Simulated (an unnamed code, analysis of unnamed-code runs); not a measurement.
# Be_Al in AlN (P6_3mc), charge 0

Aim: the structure, spin and electronic states of Be_Al in AlN (P6_3mc) with charge 0. The model is a cell of 96 host atoms with 1 Al taken out and 1 Be put in.

Main program and level: unnamed code; plane-wave PAW DFT, LDA; relaxation and single points of a defect supercell.

### Step 1. The starting structure

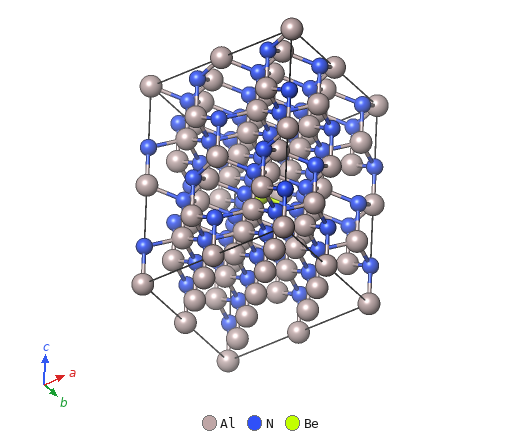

Start, viewed from a free direction; aluminium light grey, nitrogen blue, beryllium green. Some periodic images of atoms are drawn too.

The cell holds 96 atoms: 47 Al, 48 N and 1 Be. Its edges and angles: a = 10.700 Å, b = 10.700 Å, c = 9.887 Å, α = 90.0°, β = 90.0°, γ = 120.0°. It derives from AlN (space group P6_3mc). Nearest the centre at fractional (0.667, 0.667, 0.499): Be77 at 0.00 Å, N82 at 1.88 Å, N84 at 1.88 Å, N83 at 1.88 Å, N92 at 1.89 Å, Al85 at 3.05 Å, Al73 at 3.05 Å, Al87 at 3.05 Å.

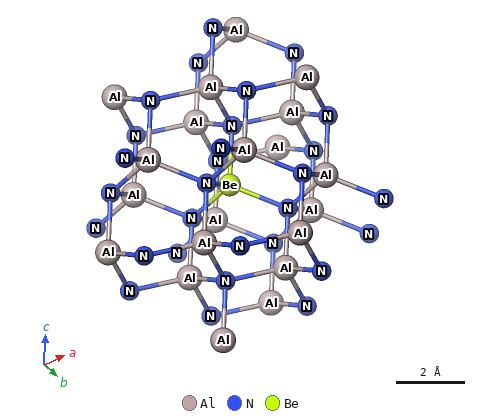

The atoms within 5 Å of the centre.

Screening for the image-charge correction: ε∞ = (4.50, 4.50, 4.73), ε0 = (8.21, 8.21, 9.77), from a response run on this crystal (DFPT, PBEsol) at that run's own cell.

The cell's shortest repeat is 9.9 Å.

The run is spin-polarised, with the moment locked to 1 μB.

### Step 2. Geometry, LDA

Each atom starts 0.05 Å or so off its site in a random direction: a symmetric start keeps its symmetry, and would miss off-centre moves and Jahn–Teller distortions. Forces are taken at the zone centre alone. The electron count is odd, so at least one spin is unpaired; this run locks the moment at 1 μB.

q0_M1.relax_smeared/input.yaml reads:

```yaml
crystal:
  lattice:
    - [4.63315671, 2.67495427, 0.0]
    - [-4.63315671, 2.67495427, 0.0]
    - [0.0, 0.0, 4.94327145]
  atoms:
    - { symbol: Al, position: [0.0, 0.33333333, 0.49700755] }
    - { symbol: Al, position: [0.33333333, 0.0, 0.49700755] }
    - { symbol: Al, position: [0.66666667, 0.66666667, 0.49700755] }
    - { symbol: Al, position: [0.0, 0.66666667, 0.99700755] }
    - { symbol: Al, position: [0.33333333, 0.33333333, 0.99700755] }
    - { symbol: Al, position: [0.66666667, 0.0, 0.99700755] }
    - { symbol: "N", position: [0.0, 0.66666667, 0.37899245] }
    - { symbol: "N", position: [0.33333333, 0.33333333, 0.37899245] }
    - { symbol: "N", position: [0.66666667, 0.0, 0.37899245] }
    - { symbol: "N", position: [0.0, 0.33333333, 0.87899245] }
    - { symbol: "N", position: [0.33333333, 0.0, 0.87899245] }
    - { symbol: "N", position: [0.66666667, 0.66666667, 0.87899245] }
  supercell: [2, 2, 2]
  defects: [{ substitution: { at: 76, symbol: Be } }]
basis:
  ecutwfc: 420
  xc_grid: 2
hamiltonian:
  xc: lda
kpoints:
  mp_grid: { grid: [1, 1, 1] }
magnetization:
  spin_polarized: true
  initial_magnetization: 1
  spin_locking: { lock_magnetization: hard }
scf:
  occupations: { method: fermi_dirac, width: 0.01 }
  max_iter: 100
output:
  forces: true
  charged_corrections: { epsilon: [4.5, 4.5, 4.73], static_epsilon: [8.21, 8.21, 9.77] }
relax:
  f_tol: 0.01
  max_steps: 80
  random_displacement: { amplitude: 0.05, seed: 7284 }
checkpoint:
  write: "../q0_M1.relax_smeared.run"
  compress: false
  write_wavefunctions: true
  write_every: 100000
```

Started as:

```sh
dft run input.yaml --threads 4 --pin off --max-ram 8478MiB --backend cpu --events-out ev --progress --plain --runs-dir out
```

Numbers of over 12 decimals in the logs are rounded to 6 here.

The log of the run:

```text
[... repeated set-up lines and file paths are left out, and long positions are rounded to six places ...]
Engine: dft, aarch64-unknown-linux-gnu
Pseudopotentials: kind: paw
Pseudopotential: Al, paw, valence charge 3, recommended cutoff 420 eV (normal), Al.paw
Pseudopotential: N, paw, valence charge 5, recommended cutoff 420 eV (normal), N.paw
Pseudopotential: Be, paw, valence charge 2, recommended cutoff 420 eV (normal), Be.paw
Functional definition: SPW92
  exchange = slater_x
  correlation = pw_c
Crystal: 96 atoms, lattice volume = 980.230 Å³
Basis set: ecut = 420 eV, 19239 PW (Γ), exchange–correlation on 144×144×144 points (8 copies of the dense FFT grid, shifted against one another)
Bands: 288, of which v1, the nominal top of the filled ones, is band 192 counted from 1 (191 counted from 0)
Symmetry: 1 space group operations
k-points: 1
Non-local potential: Al, projectors of the file, l = 0: 2, l = 1: 2, l = 2: 1
Non-local potential: N, projectors of the file, l = 0: 2, l = 1: 2, l = 2: 1
Non-local potential: Be, projectors of the file, l = 0: 2, l = 1: 2, l = 2: 1
PAW form: soft (Blöchl's): semilocal exchange-correlation on the pseudo side does not see the compensation charge
PAW frozen core: Al, regenerated for the run's functional, and the local potential with it (the file was generated under x = pbe(κ = 0.804, μ = 0.219515), c = pbe(β = 0.066725))
PAW frozen core: N, regenerated for the run's functional, and the local potential with it (the file was generated under x = pbe(κ = 0.804, μ = 0.219515), c = pbe(β = 0.066725))
PAW frozen core: Be, regenerated for the run's functional, and the local potential with it (the file was generated under x = pbe(κ = 0.804, μ = 0.219515), c = pbe(β = 0.066725))
PAW one-centre angular grid: Al, 110 points (default); XC on 64 Gauss nodes
PAW one-centre angular grid: N, 110 points (default); XC on 64 Gauss nodes
PAW one-centre angular grid: Be, 110 points (default); XC on 64 Gauss nodes
Initial density: superposition of atomic densities (chi_scale 0.1, normalization cell, long waves kept (reshape's long-wave potential 0.05 eV rms))
Starting moments: Σ|m| = 1 μB on 96 of 96 sites
Initial wavefunctions: pseudopotential atomic-orbital guess
Functional: x = slater, c = lda
SCF iter   1: F=—  HF=-42354.080682 eV  |F-HF|=—  |Δ(HF+E_count)|=         —  Δρ=6.89e-2 (↑6.89e-2 ↓6.87e-2)  dr2=2.23e2  dr2_m=1.96e-1  M=1.000 μB ∫|m|=1.019 μB  β_m=0.30  ethr=3.10e-3  ⟨swp⟩=6.0  Hψ=2506  notcnv=0  defer=44
preconditioner: auto → Resta (q_TF=auto, 2.333 Å⁻¹)  ε∞=3.6  [insulator: Δε(μ)=0.070 eV  Ē_g=14.268 eV  σ=0.010 eV  W_gap=0.94  n_scr=198 (ndim 8)  ℏωp=23.2 eV  f_vac=0.000  D(μ)=5.64/eV (n_scr^D=20)  ε∞_Penn≈3.6]
spin=Collinear: Resta preconditioning applied to the charge; magnetization (m = ρ↑ − ρ↓) channel mixes plain (no charge-response kernel on spin).
SCF iter   2: F=—  HF=-42299.208898 eV  |F-HF|=—  |Δ(HF+E_count)|=    5.49e1  Δρ=3.28e-2 (↑3.28e-2 ↓3.27e-2)  dr2=5.16e1  dr2_m=6.71e-2  M=1.000 μB ∫|m|=1.025 μB  β_m=0.42  ethr=3.10e-3  ⟨swp⟩=3.0  Hψ=1076  notcnv=0  defer=174
SCF iter   3: F=—  HF=-42283.575369 eV  |F-HF|=—  |Δ(HF+E_count)|=    1.56e1  Δρ=1.76e-2 (↑1.39e-2 ↓1.76e-2)  dr2=6.77e0  dr2_m=1.95e-1  M=1.000 μB ∫|m|=1.081 μB  β_m=0.52  ethr=3.10e-3  ⟨swp⟩=3.0  Hψ=812  notcnv=0  defer=174
SCF iter   4: F=—  HF=-42282.404883 eV  |F-HF|=—  |Δ(HF+E_count)|=    1.17e0  Δρ=9.59e-3 (↑7.48e-3 ↓9.59e-3)  dr2=2.44e0  dr2_m=4.71e-2  M=1.000 μB ∫|m|=1.070 μB  β_m=0.56  ethr=1.77e-3  ⟨swp⟩=2.0  Hψ=781  notcnv=0  defer=174
SCF iter   5: F=—  HF=-42281.887092 eV  |F-HF|=—  |Δ(HF+E_count)|=   5.18e-1  Δρ=4.55e-3 (↑9.51e-4 ↓4.55e-3)  dr2=3.30e-1  dr2_m=4.07e-2  M=1.000 μB ∫|m|=1.085 μB  β_m=0.56  ethr=6.37e-4  ⟨swp⟩=2.0  Hψ=714  notcnv=0  defer=174
SCF iter   6: F=—  HF=-42281.854305 eV  |F-HF|=—  |Δ(HF+E_count)|=   3.28e-2  Δρ=2.93e-3 (↑5.32e-4 ↓2.93e-3)  dr2=1.13e-1  dr2_m=1.90e-2  M=1.000 μB ∫|m|=1.085 μB  β_m=0.78  ethr=8.63e-5  ⟨swp⟩=2.0  Hψ=551  notcnv=0  defer=174
SCF iter   7: F=—  HF=-42281.846005 eV  |F-HF|=—  |Δ(HF+E_count)|=   8.30e-3  Δρ=8.81e-4 (↑4.29e-4 ↓8.81e-4)  dr2=1.63e-2  dr2_m=1.13e-3  M=1.000 μB ∫|m|=1.077 μB  β_m=0.65  ethr=2.95e-5  ⟨swp⟩=2.5  Hψ=709  notcnv=0  defer=174
SCF iter   8: F=—  HF=-42281.845018 eV  |F-HF|=—  |Δ(HF+E_count)|=   9.87e-4  Δρ=1.36e-3 (↑1.08e-4 ↓1.36e-3)  dr2=2.39e-2  dr2_m=3.98e-3  M=1.000 μB ∫|m|=1.080 μB  β_m=0.76  ethr=4.26e-6  ⟨swp⟩=2.0  Hψ=828  notcnv=0  defer=174
SCF iter   9: F=—  HF=-42281.844449 eV  |F-HF|=—  |Δ(HF+E_count)|=   5.68e-4  Δρ=7.54e-4 (↑1.20e-4 ↓7.54e-4)  dr2=8.08e-3  dr2_m=1.18e-3  M=1.000 μB ∫|m|=1.083 μB  β_m=0.57  ethr=4.26e-6  ⟨swp⟩=3.0  Hψ=718  notcnv=0  defer=174
SCF iter  10: F=—  HF=-42281.843994 eV  |F-HF|=—  |Δ(HF+E_count)|=   4.55e-4  Δρ=4.92e-4 (↑3.57e-5 ↓4.92e-4)  dr2=3.19e-3  dr2_m=5.30e-4  M=1.000 μB ∫|m|=1.082 μB  β_m=0.49  ethr=2.11e-6  ⟨swp⟩=2.0  Hψ=408  notcnv=0  defer=174
SCF iter  11: F=—  HF=-42281.843786 eV  |F-HF|=—  |Δ(HF+E_count)|=   2.09e-4  Δρ=1.02e-4 (↑1.76e-5 ↓1.02e-4)  dr2=1.53e-4  dr2_m=2.26e-5  M=1.000 μB ∫|m|=1.082 μB  β_m=0.51  ethr=8.33e-7  ⟨swp⟩=1.5  Hψ=547  notcnv=0  defer=174
SCF iter  12: F=—  HF=-42281.844731 eV  |F-HF|=—  |Δ(HF+E_count)|=   9.46e-4  Δρ=3.41e-5 (↑9.20e-6 ↓3.41e-5)  dr2=1.76e-5  dr2_m=2.40e-6  M=1.000 μB ∫|m|=1.082 μB  β_m=0.56  ethr=4.00e-8  ⟨swp⟩=1.5  Hψ=634  notcnv=0  defer=174
SCF iter  13: F=—  HF=-42281.844730 eV  |F-HF|=—  |Δ(HF+E_count)|=   1.01e-6  Δρ=1.36e-5 (↑2.07e-6 ↓1.36e-5)  dr2=2.35e-6  dr2_m=4.35e-7  M=1.000 μB ∫|m|=1.082 μB  β_m=0.58  ethr=6.53e-10  ⟨swp⟩=2.0  Hψ=1318  notcnv=0
SCF iter  14: F=-42281.844730 eV  HF=-42281.844730 eV  |F-HF|=4.49e-8  |Δ(HF+E_count)|=   1.30e-7  Δρ=1.89e-6 (↑9.53e-7 ↓1.89e-6)  dr2=6.65e-8  dr2_m=7.78e-9  M=1.000 μB ∫|m|=1.082 μB  ethr=6.15e-10  ⟨swp⟩=2.5  Hψ=972  notcnv=0
SCF 1 converged in 14 iterations: F = -42281.844730 eV  dr2 = 6.65e-8
  greatest PAW one-centre occupation: 0.786 electrons in one spin orbital (limit 2), on the N atom at site 23 (counted from 0), in its partial waves of l = 0
relax step   1: F+E_penalty+E_count = -42281.84473018 eV  Δ(F+E_penalty+E_count) = +0.000e0 eV  max|allowed force component| = 1.759e0 eV/Å  Δτ_max = 0.0000 Å  (14 SCF iters, dr2 threshold 2.50e-6 eV, accepted)
[... the SCF cycles and remarks between the steps are left out from here to the last step ...]
relax step   2: F+E_penalty+E_count = -42283.82503905 eV  Δ(F+E_penalty+E_count) = -1.980e0 eV  max|allowed force component| = 1.008e0 eV/Å  Δτ_max = 0.0950 Å  (8 SCF iters, dr2 threshold 1.00e-4 eV, accepted)
relax step   3: F+E_penalty+E_count = -42284.66637513 eV  Δ(F+E_penalty+E_count) = -8.413e-1 eV  max|allowed force component| = 4.045e-1 eV/Å  Δτ_max = 0.1277 Å  (8 SCF iters, dr2 threshold 6.35e-5 eV, accepted)
relax step   4: F+E_penalty+E_count = -42284.76137164 eV  Δ(F+E_penalty+E_count) = -9.500e-2 eV  max|allowed force component| = 8.287e-2 eV/Å  Δτ_max = 0.0499 Å  (6 SCF iters, dr2 threshold 2.64e-5 eV, accepted)
relax step   5: F+E_penalty+E_count = -42284.76440040 eV  Δ(F+E_penalty+E_count) = -3.029e-3 eV  max|allowed force component| = 2.302e-2 eV/Å  Δτ_max = 0.0183 Å  (7 SCF iters, dr2 threshold 4.29e-7 eV, accepted)
SCF iter   1: F=—  HF=-42284.763763 eV  |F-HF|=—  |Δ(HF+E_count)|=         —  Δρ=2.14e-4 (↑6.66e-5 ↓2.14e-4)  dr2=1.02e-3  dr2_m=8.21e-5  M=1.000 μB ∫|m|=1.102 μB  β_m=0.30  ethr=9.48e-7  ⟨swp⟩=4.0  Hψ=1326  notcnv=0  defer=174
SCF iter   2: F=—  HF=-42284.763654 eV  |F-HF|=—  |Δ(HF+E_count)|=   1.09e-4  Δρ=6.59e-5 (↑5.36e-5 ↓6.59e-5)  dr2=1.13e-4  dr2_m=1.08e-5  M=1.000 μB ∫|m|=1.102 μB  β_m=0.35  ethr=2.65e-7  ⟨swp⟩=2.0  Hψ=812  notcnv=0  defer=174
SCF iter   3: F=—  HF=-42284.763625 eV  |F-HF|=—  |Δ(HF+E_count)|=   2.84e-5  Δρ=3.88e-5 (↑3.18e-5 ↓3.88e-5)  dr2=3.81e-5  dr2_m=4.12e-6  M=1.000 μB ∫|m|=1.102 μB  β_m=0.53  ethr=2.96e-8  ⟨swp⟩=2.0  Hψ=691  notcnv=0  defer=174
SCF iter   4: F=—  HF=-42284.764585 eV  |F-HF|=—  |Δ(HF+E_count)|=   9.59e-4  Δρ=5.83e-6 (↑5.83e-6 ↓5.40e-6)  dr2=6.90e-7  dr2_m=5.55e-8  M=1.000 μB ∫|m|=1.102 μB  β_m=0.66  ethr=9.95e-9  ⟨swp⟩=2.0  Hψ=749  notcnv=0  defer=174
SCF iter   5: F=—  HF=-42284.764585 eV  |F-HF|=—  |Δ(HF+E_count)|=   1.21e-7  Δρ=2.25e-6 (↑1.87e-6 ↓2.25e-6)  dr2=1.52e-7  dr2_m=5.08e-9  M=1.000 μB ∫|m|=1.102 μB  β_m=0.63  ethr=2.61e-11  ⟨swp⟩=3.5  Hψ=1351  notcnv=0
iter 6 did not close the SCF: its close was put off for a magnetic moment that had not settled (scf_convergence_deferred on its scf_iter line)
SCF iter   6: F=-42284.764585 eV  HF=-42284.764585 eV  |F-HF|=1.75e-9  |Δ(HF+E_count)|=   3.06e-8  Δρ=4.89e-7 (↑4.40e-7 ↓4.89e-7)  dr2=5.14e-9  dr2_m=4.58e-10  M=1.000 μB ∫|m|=1.102 μB  β_m=0.74  ethr=2.61e-11  ⟨swp⟩=3.0  Hψ=1334  notcnv=0
SCF iter   7: F=-42284.764585 eV  HF=-42284.764585 eV  |F-HF|=1.07e-9  |Δ(HF+E_count)|=  9.46e-11  Δρ=2.26e-7 (↑1.85e-7 ↓2.26e-7)  dr2=1.54e-9  dr2_m=4.80e-11  M=1.000 μB ∫|m|=1.102 μB  ethr=1.34e-12  ⟨swp⟩=1.0  Hψ=1341  notcnv=0
SCF 6 converged in 7 iterations: F = -42284.764585 eV  dr2 = 1.54e-9
relax step   6: F+E_penalty+E_count = -42284.76458452 eV  Δ(F+E_penalty+E_count) = -1.841e-4 eV  max|allowed force component| = 9.304e-3 eV/Å  Δτ_max = 0.0043 Å  (7 SCF iters, accepted)
NSCF: frozen V_eff on 1 k-points
the band table was solved once a step of the walk had ended and its energy, with any forces and stress, was formed, with the checks that follow a solve (2751 applications of the Hamiltonian). They found nothing against the state; [...]
SCF converged after 7 iterations
Stability checked in part: among states of this total moment the steps that led to this state did not find it unstable. No probe was made; neither looks for a lower state of another moment (fixed_total_moment; see scf.lower_state_search)
Magnetization: 1.0000 μB (192.0000 up, 191.0000 down)
Absolute magnetization: 1.1060 μB (∫|ρ↑−ρ↓|, with the PAW one-centre terms)
Spin contamination: 0.0005 ħ² per cell (⟨S²⟩ above its minimum at these occupations)
Per-site moments (μB) at R_I (Å): [(0.000116541, 0.774601), (0.000116532, 0.774602), (0.000175347, 0.774225), [... 93 left out ...]
Free energy (F): -42284.764585 eV
Harris-Foulkes:  -42284.764585 eV  (|F-HF|=1.07e-9)
Internal energy: -42284.764584 eV  (E = F + TS)
E sigma→0 (E₀):  -42284.764584 eV
Entropy (-TS):   -0.000001 eV (-0.000 meV/atom)
Fermi energy:    7.111676 (↑ 9.254011, ↓ 7.026241) eV
--- Per-component energies (eV) ---
  E_band       = 677.226874
  E_kinetic    = 7649.444350
  E_local      = -10688.087600  (includes V_loc(G=0)·N_el)
  E_nonlocal   = 2759.094500
  E_hartree    = 3651.664927
  E_xc         = -4813.896995
  E_vxc        = -5161.894222  (∫ρ·V_xc dr)
  E_paw        = -26591.060279  (= ΣΔE_a)
  E_vpaw       = -1184.664265  (= ΣTr[D̂ρ^β])
  E_aug_tail   = 0.004373  (compensation charges beyond the density's cutoff)
  E_ewald      = -14258.418938
  E_core_change = 6.491078  (= ΣΔE_core)
  E_smearing   = -0.000001  (= −TS)
  E_closure    = -0.000000  (closes the sum)
  Σ components = -42284.764585   (vs F -42284.764585, Δ=0.00e0)
--- Forces (eV/Å), atoms counted from 1 ---
  atom   1  Al     0.00030193    -0.00118394     0.00006659
  atom   2  Al    -0.00023678    -0.00124401     0.00007631
  [... 70 atoms left out ...]
  atom  73  Al    -0.00154464    -0.00082083    -0.00164821
  [... 1 atom left out ...]
  atom  75  Al    -0.00001339     0.00161624    -0.00169894
  [... 1 atom left out ...]
  atom  77  Be    -0.00041783    -0.00064805    -0.00147138
  [... 4 atoms left out ...]
  atom  82  N     -0.00160142    -0.00082671    -0.00336277
  atom  83  N      0.00190015    -0.00075029    -0.00338371
  atom  84  N      0.00004814     0.00220703    -0.00361804
  atom  85  Al     0.00697054     0.00427631    -0.00193955
  atom  86  Al    -0.00711984     0.00427423    -0.00203718
  atom  87  Al    -0.00010895    -0.00849008    -0.00189960
  [... 4 atoms left out ...]
  atom  92  N      0.00021067    -0.00009238     0.00930414
  [... 4 atoms left out ...]
  max |Σ_I F_I| component: 6.68e-6 eV/Å
--- Band table (eV) ---
  k-point 0 ↑: bands = ["-8.1415", "-7.2344", "-7.2001", "-7.1559", [... 280 left out ...] "17.3445", "17.4874", "17.6816", "17.8796"]
  k-point 0 ↓: bands = ["-8.1247", "-7.2167", "-7.1818", "-7.1423", [... 280 left out ...] "17.3590", "17.5090", "17.7119", "17.8839"]
--- Relaxed structure (6 steps of the walk, 6 accepted, 0 SCFs on fresh bases) ---
  F+E_penalty+E_count = -42284.76458452 eV   max|allowed force component| = 9.304e-3 eV/Å
  atoms:
    - { symbol: Al, position: [-0.000467, 0.166223, 0.248905] }
    - { symbol: Al, position: [0.166015, -0.000257, 0.248905] }
    [... 70 atoms left out ...]
    - { symbol: Al, position: [0.502511, 0.666846, 0.252277] }
    [... 1 atom left out ...]
    - { symbol: Al, position: [0.830765, 0.830973, 0.252276] }
    [... 1 atom left out ...]
    - { symbol: Be, position: [0.666645, 0.666850, 0.494795] }
    [... 4 atoms left out ...]
    - { symbol: N, position: [0.506721, 0.666846, 0.443366] }
    - { symbol: N, position: [0.666636, 0.506932, 0.443366] }
    - { symbol: N, position: [0.826550, 0.826759, 0.443366] }
    - { symbol: Al, position: [0.501330, 0.666846, 0.743695] }
    - { symbol: Al, position: [0.666636, 0.501540, 0.743696] }
    - { symbol: Al, position: [0.831947, 0.832156, 0.743696] }
    [... 4 atoms left out ...]
    - { symbol: N, position: [0.666638, 0.666849, 0.686615] }
    [... 4 atoms left out ...]
```

Wall time 92 s (4 threads of Arm Neoverse V1, shared host); peak memory 1.8 GiB.

The steps of the relaxation:

```
step  energy less that of the first step (eV)  largest force component (eV/Å)
   1                                   0.0000                          1.7586
   2                                  -1.9803                          1.0079
   3                                  -2.8216                          0.4045
   4                                  -2.9166                          0.0829
   5                                  -2.9197                          0.0230
   6                                  -2.9199                          0.0093
```

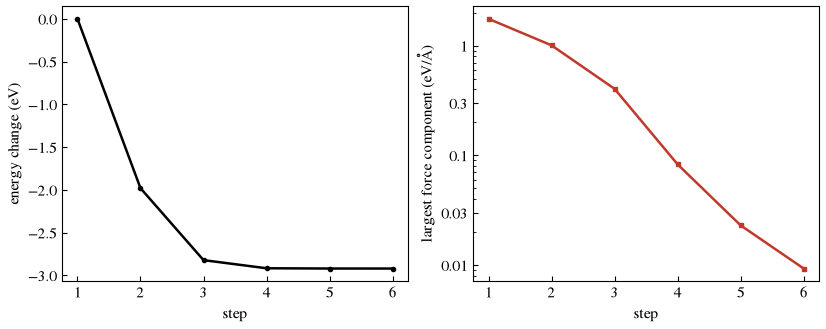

Energy and largest force along the relaxation.

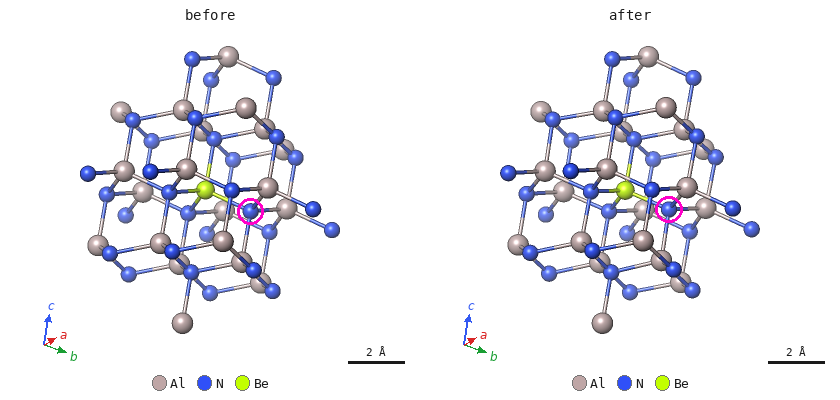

Before and after: the atoms that start within 5 Å of the centre. N84, which moves most, is ringed if it is among them.

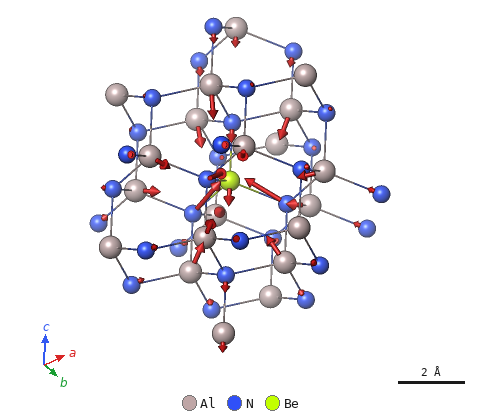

Displacements in the relaxation from the typed sites near the centre, exaggerated, the mean shift taken out; the longest in the cell stands for 0.08 Å.

The atoms that moved most (Å, from the sites as typed, ahead of the random displacement, the mean shift of all atoms taken out):

```
atom      dx      dy      dz  length
 N84   0.000  -0.072   0.038   0.082
 N83  -0.063   0.036   0.038   0.082
 N82   0.063   0.036   0.038   0.082
Al85   0.013   0.007  -0.048   0.050
Al86  -0.013   0.007  -0.048   0.050
Al87   0.000  -0.015  -0.048   0.050
Al74  -0.024   0.014   0.037   0.046
Al73   0.024   0.014   0.037   0.046
```

The largest force component ends at 0.0093 eV/Å, within the tolerance of 0.01 eV/Å. The energy fell by 2.92 eV, counted from the randomly displaced start.

Neighbours of Be77 at the end:

```
atom  distance (Å)
 N84         1.785
 N83         1.785
 N82         1.785
 N92         1.896
Al75         2.972
Al74         2.972
Al73         2.972
Al87         3.030
Al86         3.030
Al85         3.031
 N80         3.041
Al28         3.052
Al54         3.052
Al78         3.052
Al52         3.052
Al76         3.052
```

(Continued in part 2 of 2.)

[Logs are printed without paths, hosts, clocks, repeated set-up lines and the standing remarks that a program may print on its own settings, such as how far it seeks lower states.]

[Hosts, paths, dates, database ids (printed as entryN), source tags and the programs' standing remarks are cut or masked in the printed files.]

[A defect's name tells the site on which it was built; relaxed atoms can leave that site.]

[For some hosts the program warned that the k-mesh of the response run may be too coarse for force constants and the static dielectric constant; such warnings are not shown here.]
